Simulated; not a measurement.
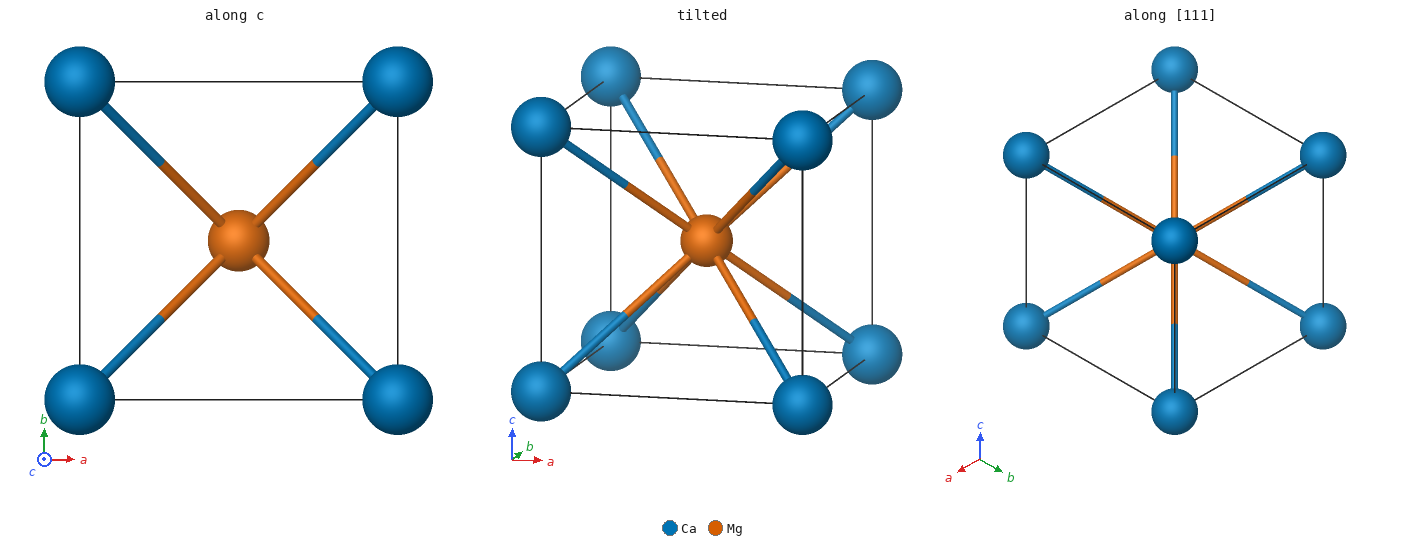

Drawn in the ball-and-stick manner and seen along the c axis, slightly off an axis and along [111]. Thin lines show the unit cell, with boundary atoms drawn in all their periodic places.

Caption:

Composition: CaMg. Strictly the space group is P4/mmm (No. 123, within 0.01 Å). It is a distorted form of a primitive cubic structure, space group Pm-3m (No. 221) within 0.25 Å: caesium chloride (CsCl, B2) type. In the cell are 1 Ca, 1 Mg, which makes 1 formula unit. About every Ca there are eight Mg in a cubic arrangement. Mg is surrounded by eight Ca in a cubic arrangement. The bonds build a three-dimensional framework.

The model was built from a structure listed in the Materials Project, with elements exchanged, so it need not be a known form of the compound. The final geometry of a relaxation with DFT PBE, scalar-relativistic, plane waves, PAW is shown.

Time and hardware: the PBE cell relaxation behind this (2 atoms in its input) took 80 s on one thread (processor not recorded). The program was a development build.
